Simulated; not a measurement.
# What YZn (Fm-3m) distorts into, part 2 of 3

Wanted: the energy along a soft mode of YZn (Fm-3m) and the structure at the end.

DFT PBEsol, scalar-relativistic, plane waves, PAW; PAW set soft_1.

So far, highest frequency on the path or at a solved wavevector (cm⁻¹): step 2 (response at finite wavevector) 175. Also lowest frequency on the path (cm⁻¹): step 2 -70.5.

## Step 6: Relaxation from the frozen mode

Starting from the lowest point found, all atoms and the cell are let go, so that strain and other modes of the same symmetry can join in.

input.yaml reads:

```yaml
crystal:
  lattice:
    - [0.0, -2.9149133251, -2.9149133251]
    - [0.0, 2.9149133251, -2.9149133251]
    - [5.8298266502, 0.0, 0.0]
  atoms:
    - { symbol: "Y", position: [0.4892275681, 0.5834353714, 0.5] }
    - { symbol: "Y", position: [0.0107724319, -0.0834353714, 0.0] }
    - { symbol: Zn, position: [0.5139780146, 0.3917365317, 0.0] }
    - { symbol: Zn, position: [-0.0139780146, 0.1082634683, 0.5] }
kpoints:
  mp_grid: { grid: [10, 10, 8] }
hamiltonian:
  xc: pbesol
  pseudopotentials: { kind: paw, paw: { folder: soft_1 }, xc_functional: pbe }
scf:
  occupations: { method: methfessel_paxton, width: 0.2 }
output:
  forces: true
  stress: true
  eigenvalues: true
relax:
  adjacent_minimum: "off"
  f_tol: 0.002
  max_steps: 120
  cell: { stress_tol: 0.03 }
```

On the command line:

```console
dft run input.yaml --threads 4 --pin off --max-ram 10240MiB --backend cpu --events-out ev --progress --plain --runs-dir out
```

Numbers of over 12 decimals in the logs are rounded to 6 here.

What it wrote:

```text
[...]
Crystal: 4 atoms, lattice volume = 99.069 Å³
Basis set: ecut = 420 eV, 1923 PW (Γ), exchange–correlation on 60×60×80 points (8 copies of the dense FFT grid, shifted against one another)
Bands: 28, of which v1, the nominal top of the filled ones, is band 23 counted from 1 (22 counted from 0)
Symmetry: 4 space group operations
[...]
k-points: 260 of 800
[...]
SCF iter   1: F=—  HF=-14153.809760 eV  |F-HF|=—  |Δ(HF+E_count)|=         —  Δρ=8.83e-2  dr2=6.06e0  ethr=3.10e-3  ⟨swp⟩=4.5  Hψ=27518  notcnv=0
[...]
SCF iter   8: F=-14152.366244 eV  HF=-14152.366244 eV  |F-HF|=6.76e-8  |Δ(HF+E_count)|=   4.03e-6  S|Δr|=    0.00e0  Δρ=1.08e-5  dr2=9.72e-8  ethr=2.17e-10  ⟨swp⟩=5.4  Hψ=38561  notcnv=0
SCF 1 converged in 8 iterations: F = -14152.366244 eV  dr2 = 9.72e-8
[...]
relax step   1: F+E_penalty+E_count = -14152.36624389 eV  Δ(F+E_penalty+E_count) = +0.000e0 eV  max|allowed force component| = 1.984e-1 eV/Å  Δτ_max = 0.0000 Å  P = -1.655 GPa  Ω = 99.069 Å³  (8 SCF iters, dr2 threshold 1.00e-7 eV, accepted)
Crystal: 4 atoms, lattice volume = 95.094 Å³
Basis set: ecut = 420 eV, 1859 PW (Γ), exchange–correlation on 60×60×80 points (8 copies of the dense FFT grid, shifted against one another)
[...]
iter 1 solved again at ethr=1.34e-4 eV; its pass at ethr=3.10e-3 eV (dr2=6.15e-2 eV) is discarded
[...]
SCF iter   7: F=-14152.557934 eV  HF=-14152.557934 eV  |F-HF|=2.73e-8  |Δ(HF+E_count)|=   1.35e-7  S|Δr|=    0.00e0  Δρ=9.40e-6  dr2=5.42e-8  ethr=8.70e-10  ⟨swp⟩=7.1  Hψ=37604  notcnv=0
SCF 2 converged in 7 iterations: F = -14152.557934 eV  dr2 = 5.42e-8
relax step   2: F+E_penalty+E_count = -14152.55793376 eV  Δ(F+E_penalty+E_count) = -1.917e-1 eV  max|allowed force component| = 2.097e-1 eV/Å  Δτ_max = 0.0699 Å  P = -0.266 GPa  Ω = 95.094 Å³  energy of the carried Pulay correction = +6.774e-4 eV  (7 SCF iters, dr2 threshold 4.00e-7 eV, accepted)
Crystal: 4 atoms, lattice volume = 91.471 Å³
Basis set: ecut = 420 eV, 1775 PW (Γ), exchange–correlation on 60×60×80 points (8 copies of the dense FFT grid, shifted against one another)
[...]
SCF iter   7: F=-14152.820974 eV  HF=-14152.820974 eV  |F-HF|=1.30e-7  |Δ(HF+E_count)|=   1.59e-7  S|Δr|=    0.00e0  Δρ=1.27e-5  dr2=1.36e-7  ethr=8.70e-10  ⟨swp⟩=7.7  Hψ=40426  notcnv=0
SCF 3 converged in 7 iterations: F = -14152.820974 eV  dr2 = 1.36e-7
relax step   3: F+E_penalty+E_count = -14152.82097384 eV  Δ(F+E_penalty+E_count) = -2.630e-1 eV  max|allowed force component| = 2.804e-1 eV/Å  Δτ_max = 0.1727 Å  P = +0.150 GPa  Ω = 91.471 Å³  energy of the carried Pulay correction = +1.320e-3 eV  (7 SCF iters, dr2 threshold 4.00e-7 eV, accepted)
[... from here on, the SCF cycles and remarks between the steps are left out ...]
relax step   4: F+E_penalty+E_count = -14153.10852942 eV  Δ(F+E_penalty+E_count) = -2.876e-1 eV  max|allowed force component| = 1.809e-1 eV/Å  Δτ_max = 0.1799 Å  P = +0.272 GPa  Ω = 88.680 Å³  energy of the carried Pulay correction = +1.831e-3 eV  (7 SCF iters, dr2 threshold 4.00e-7 eV, accepted)
relax step   5: F+E_penalty+E_count = -14153.29796317 eV  Δ(F+E_penalty+E_count) = -1.894e-1 eV  max|allowed force component| = 1.961e-1 eV/Å  Δτ_max = 0.1113 Å  P = +0.807 GPa  Ω = 86.843 Å³  energy of the carried Pulay correction = +2.176e-3 eV  (7 SCF iters, dr2 threshold 4.00e-7 eV, accepted)
relax step   6: F+E_penalty+E_count = -14153.37229752 eV  Δ(F+E_penalty+E_count) = -7.433e-2 eV  max|allowed force component| = 4.174e-1 eV/Å  Δτ_max = 0.1846 Å  P = -0.396 GPa  Ω = 87.768 Å³  energy of the carried Pulay correction = +2.002e-3 eV  (8 SCF iters, dr2 threshold 4.00e-7 eV, accepted)
relax step   7: F+E_penalty+E_count = -14153.34460463 eV  Δ(F+E_penalty+E_count) = +2.769e-2 eV  max|allowed force component| = 5.444e-1 eV/Å  Δτ_max = 0.1944 Å  P = +0.082 GPa  Ω = 87.245 Å³  energy of the carried Pulay correction = +2.100e-3 eV  (8 SCF iters, dr2 threshold 4.00e-7 eV, rejected (line search))
relax step   8: F+E_penalty+E_count = -14153.39772086 eV  Δ(F+E_penalty+E_count) = -2.542e-2 eV  max|allowed force component| = 8.979e-2 eV/Å  Δτ_max = 0.0578 Å  P = -1.232 GPa  Ω = 88.721 Å³  energy of the carried Pulay correction = +1.823e-3 eV  (11 SCF iters, accepted)
relax step   9: F+E_penalty+E_count = -14153.42161729 eV  Δ(F+E_penalty+E_count) = -2.390e-2 eV  max|allowed force component| = 1.228e-2 eV/Å  Δτ_max = 0.0952 Å  P = +0.408 GPa  Ω = 86.473 Å³  energy of the carried Pulay correction = +2.246e-3 eV  (7 SCF iters, dr2 threshold 4.00e-7 eV, accepted)
relax step  10: F+E_penalty+E_count = -14153.42242140 eV  Δ(F+E_penalty+E_count) = -8.041e-4 eV  max|allowed force component| = 8.634e-4 eV/Å  Δτ_max = 0.0063 Å  P = +0.008 GPa  Ω = 86.958 Å³  energy of the carried Pulay correction = +2.154e-3 eV  (5 SCF iters, dr2 threshold 4.00e-7 eV, accepted)
relax step  11: F+E_penalty+E_count = -14153.42242663 eV  Δ(F+E_penalty+E_count) = -5.231e-6 eV  max|allowed force component| = 1.356e-4 eV/Å  Δτ_max = 0.0008 Å  P = -0.002 GPa  Ω = 86.969 Å³  energy of the carried Pulay correction = +2.152e-3 eV  (6 SCF iters, dr2 threshold 2.92e-9 eV, accepted)
relax step  12: F+E_penalty+E_count = -14153.43616181 eV  Δ(F+E_penalty+E_count) = -1.374e-2 eV  max|allowed force component| = 1.397e-4 eV/Å  Δτ_max = 0.0000 Å  P = +0.293 GPa  Ω = 86.969 Å³  stress off target by 8.97e-1 GPa  SCF on the basis re-selected at this cell (its energy is not comparable with the rows above)  (8 SCF iters)
relax step  13: F+E_penalty+E_count = -14153.43851604 eV  Δ(F+E_penalty+E_count) = -2.354e-3 eV  max|allowed force component| = 9.318e-5 eV/Å  Δτ_max = 0.0001 Å  P = +0.067 GPa  Ω = 87.259 Å³  energy of the carried Pulay correction = -5.634e-5 eV  (5 SCF iters, dr2 threshold 4.00e-7 eV, accepted)
relax step  14: F+E_penalty+E_count = -14153.43863740 eV  Δ(F+E_penalty+E_count) = -1.214e-4 eV  max|allowed force component| = 1.084e-4 eV/Å  Δτ_max = 0.0003 Å  P = +0.002 GPa  Ω = 87.344 Å³  energy of the carried Pulay correction = -7.270e-5 eV  (5 SCF iters, dr2 threshold 7.50e-8 eV, accepted)
[...]
SCF iter   6: F=-14153.438707 eV  HF=-14153.438707 eV  |F-HF|=5.46e-12  |Δ(HF+E_count)|=  8.91e-11  S|Δr|=    0.00e0  Δρ=1.79e-7  dr2=1.35e-11  ethr=1.00e-12  ⟨swp⟩=5.2  Hψ=31348  notcnv=0
SCF 15 converged in 6 iterations: F = -14153.438707 eV  dr2 = 1.35e-11
relax step  15: F+E_penalty+E_count = -14153.43870736 eV  Δ(F+E_penalty+E_count) = -6.995e-5 eV  max|allowed force component| = 1.094e-4 eV/Å  Δτ_max = 0.0000 Å  P = +0.001 GPa  Ω = 87.344 Å³  stress off target by 1.18e-2 GPa  SCF on the basis re-selected at this cell (its energy is not comparable with the rows above)  (6 SCF iters)
[...]
SCF converged after 6 iterations
[...]
Free energy (F): -14153.438707 eV
[...]
Internal energy: -14153.424740 eV  (E = F + TS)
E sigma→0 (E₀):  -14153.435216 eV
Entropy (-TS):   -0.013967 eV (-3.492 meV/atom)
Fermi energy:    10.793662 eV
Step filling:    the computed levels leave a gap of 0.0060 eV = 0.0 smearing widths at the electron count; against every level under it full and every level over it empty, smearing changes F+E_penalty+E_count by -5.654 meV and its σ→0 estimate by -2.163 meV
[...]
--- Forces (eV/Å), atoms counted from 1 ---
  atom   1  Y      0.00000000    -0.00000933    -0.00007812
  atom   2  Y      0.00000000     0.00000933     0.00007812
  atom   3  Zn     0.00000000     0.00001237    -0.00010941
  atom   4  Zn     0.00000000    -0.00001237     0.00010941
  max |Σ_I F_I| component: 2.71e-20 eV/Å
--- Stress (GPa, compression-positive) ---
        0.001843      -0.000000       0.000000
       -0.000000       0.001299       0.010504
        0.000000       0.010504       0.001324
  P = ⅓ Tr σ = 0.0015 GPa (0.015 kbar)
--- Band table (eV; the first three rows and the last of 260) ---
  k-point 0: bands = [... 19 lower, 6.7590, 10.6579, 10.6621, 10.7287, 10.7291, 10.9954, 13.6980, 13.6998, ... 1 higher]
  k-point 1: bands = [... 19 lower, 6.7349, 10.0431, 10.6699, 10.7323, 10.7462, 11.5531, 13.5899, 13.7435, ... 1 higher]
  k-point 2: bands = [... 19 lower, 6.5552, 9.5506, 10.6991, 10.7404, 10.7566, 11.9841, 13.2104, 13.3641, ... 1 higher]
  k-point 259: bands = [... 19 lower, 6.7595, 10.6604, 10.6604, 10.6606, 10.6606, 10.9967, 10.9967, 13.6975, ... 1 higher]
--- Relaxed structure (13 steps of the walk, 12 accepted, 2 SCFs on fresh bases) ---
  F+E_penalty+E_count = -14153.43870736 eV   max|allowed force component| = 1.094e-4 eV/Å   (the final SCF, on the basis selected at the relaxed cell)
  cell:  # Å, volume = 87.3439 Å³
    - [0.0, -3.522276, -3.522275]
    - [0.0, 2.489917, -2.489917]
    - [4.979597, 0.0, 0.0]
  atoms:
    - { symbol: Y, position: [0.500006, 0.749990, 0.500000] }
    - { symbol: Y, position: [-5.698140448082145e-6, -0.249990, 0.0] }
    - { symbol: Zn, position: [0.499984, 0.249993, 0.0] }
    - { symbol: Zn, position: [1.6257042233458474e-5, 0.250007, 0.500000] }
```

Wall time 3 min (4 threads of Arm Neoverse V1, shared host); peak memory 0.84 GiB.

The steps of the relaxation:

```csv
step,energy less that of the first step (eV),largest force component (eV/Å),pressure (GPa),volume (Å³)
1,0.0000,0.1984,-1.66,99.07
2,-0.1917,0.2097,-0.27,95.09
3,-0.4547,0.2804,0.15,91.47
4,-0.7423,0.1809,0.27,88.68
5,-0.9317,0.1961,0.81,86.84
6,-1.0061,0.4174,-0.40,87.77
7,-0.9784,0.5444,0.08,87.24
8,-1.0315,0.0898,-1.23,88.72
9,-1.0554,0.0123,0.41,86.47
10,-1.0562,0.0009,0.01,86.96
11,-1.0562,0.0001,0.00,86.97
12*,-1.0699,0.0001,0.29,86.97
13,-1.0723,0.0001,0.07,87.26
14,-1.0724,0.0001,0.00,87.34
15*,-1.0725,0.0001,0.00,87.34
```

Relaxation steps marked * repeat the geometry before them on a plane-wave basis chosen anew for their cell, so energy and pressure can jump there. Relaxation step 7 was tried and not accepted.

Forces are held to the 4 operations that the run works with; a distortion that breaks them can't arise in this run.

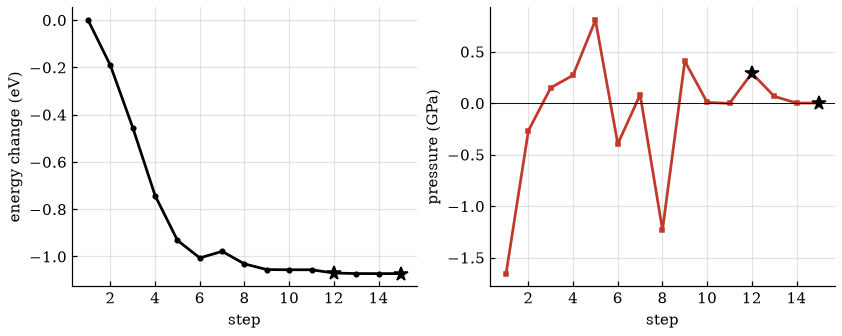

Energy and pressure along the relaxation. Stars mark steps on a basis chosen anew.

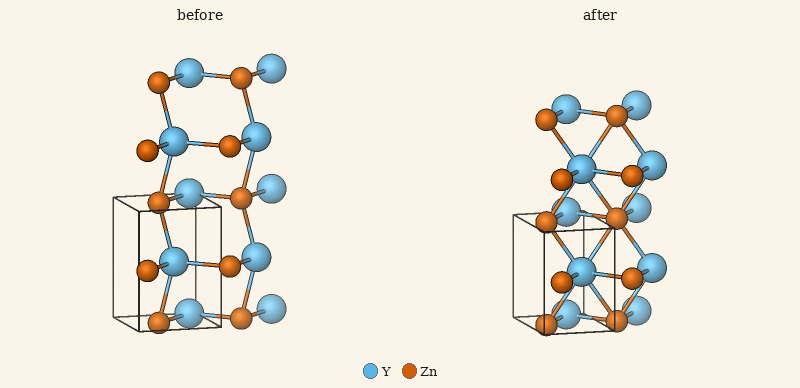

The structure before and after the relaxation, drawn at the same scale.

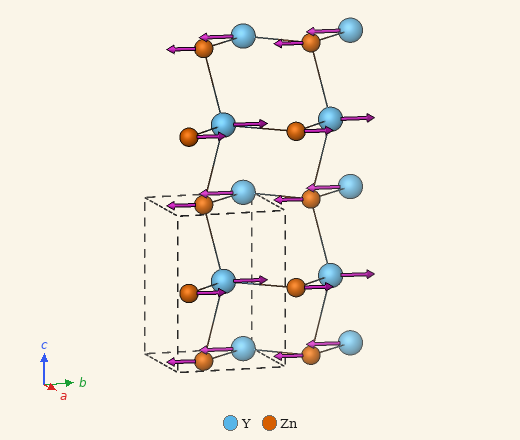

Displacements in the relaxation, exaggerated, measured against the changing cell; the longest in the cell stands for 0.59 Å. 1×2×2 cells are drawn. Some periodic images of atoms are drawn too.

```csv
cell as run,before,after,change
a (Å),4.122,4.981,+20.8 %
b (Å),4.122,3.521,-14.6 %
c (Å),5.830,4.980,-14.6 %
volume (Å³/atom),24.77,21.84,-11.8 %
```

The atoms that moved most (Å, as changes of fractional coordinates times the final cell):

```csv
atom,dx,dy,dz,length
Y1,0.000,0.377,-0.453,0.589
Y2,0.000,-0.377,0.453,0.589
Zn3,0.000,-0.304,0.402,0.504
Zn4,0.000,0.304,-0.402,0.504
```

The relaxed structure:

```xyz
4
Lattice="0.0000 -3.5223 -3.5223 0.0000 2.4899 -2.4899 4.9796 0.0000 0.0000" Properties=species:S:1:pos:R:3 pbc="T T T"
Y     2.4898    0.1063   -3.6286
Y     0.0000   -0.6224    0.6225
Zn    0.0000   -1.1386   -2.3835
Zn    2.4898    0.6224   -0.6226
```

This step gave:

```
pressure        : 0.001489 GPa
volume per atom : 21.84 Å³
```

The distorted start has space group P2_1/m; the relaxation ends in Pm-3m.

## Step 7: The new phase in its own primitive cell

The relaxed structure is symmetrised, reduced to its primitive cell and relaxed tightly, as its phonons need.

System of this step: YZn (Pm-3m). It takes space group Pm-3m (No. 221, cubic). Conventional cell: a = 3.522 Å, b = 3.522 Å, c = 3.522 Å, α = 90.00°, β = 90.00°, γ = 90.00°. Nearest to Y lie 8 Zn at 3.05 Å. Zn has 8 Y at 3.05 Å nearest. Farther neighbours are not listed.

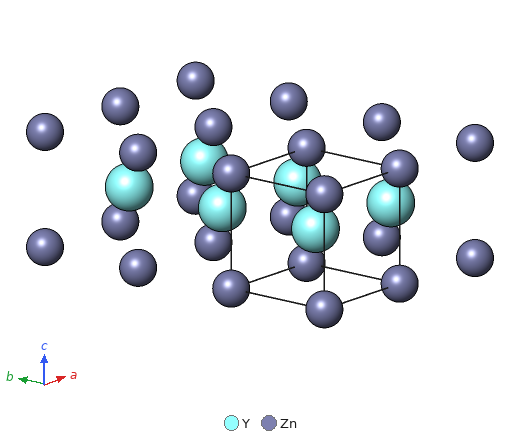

The cell of this step (yttrium teal, zinc blue). 2×3×1 cells are drawn. Some periodic images of atoms are drawn too.

input.yaml, the sections that differ from step 6:

```yaml
crystal:
  lattice:
    - [3.5215523193, 0.0, 0.0]
    - [0.0, 3.5215523193, 0.0]
    - [0.0, 0.0, 3.5215523193]
  atoms:
    - { symbol: "Y", position: [0.5, 0.5, 0.5] }
    - { symbol: Zn, position: [0.0, 0.0, 0.0] }
kpoints:
  mp_grid: { grid: [12, 12, 12] }
relax:
  adjacent_minimum: "off"
  f_tol: 0.001
  max_steps: 60
  cell: { stress_tol: 0.01 }
# hamiltonian, scf, output: as in step 6
```

What it wrote:

```text
[...]
Crystal: 2 atoms, lattice volume = 43.672 Å³
Basis set: ecut = 420 eV, 847 PW (Γ), exchange–correlation on 48×48×48 points (8 copies of the dense FFT grid, shifted against one another)
Bands: 16, of which v1, the nominal top of the filled ones, is band 12 counted from 1 (11 counted from 0)
Symmetry: 48 space group operations
[...]
k-points: 84 of 1728
[...]
k-point 83: bands = [... 8 lower, 4.0729, 8.8130, 8.8130, 8.8130, 10.4074, 16.2391, 16.2391, 16.2391]
--- Relaxed structure (3 steps of the walk, 3 accepted, 1 SCFs on fresh bases) ---
[...]
cell:  # Å, volume = 43.6422 Å³
    - [3.520752, 0, 0]
    - [0, 3.520752, 0.0]
    - [0, 0.0, 3.520752]
  atoms:
    - { symbol: Y, position: [0.500000, 0.500000, 0.500000] }
    - { symbol: Zn, position: [0, 0, 0] }
[key lines of the parts left out:]
SCF converged after 6 iterations
Free energy (F): -7076.719967 eV
Fermi energy:    10.794745 eV
P = ⅓ Tr σ = 0.0001 GPa (0.001 kbar)
```

It took 3.6 s on 4 threads; peak memory 0.39 GiB; 13 s of CPU time.

Little changed from the start: no atom moved by 0.005 Å and no cell edge by 0.1 %.

Numbers from this step:

| Item | Value |
| --- | --- |
| pressure | 1.40e-4 GPa |
| volume per atom | 21.82 Å³ |

The forces vanish by symmetry and the pressure is 0.000 GPa, within the tolerances set. The cell now holds 21.82 Å³/atom.

[end of part 2 of 3]

[Logs are printed without paths, hosts, clocks, repeated set-up lines and the standing remarks that a program may print on its own settings, such as how far it seeks lower states.]

[Hosts, paths, dates, database ids (printed as entryN), source tags and the programs' standing remarks are cut or masked in the printed files.]
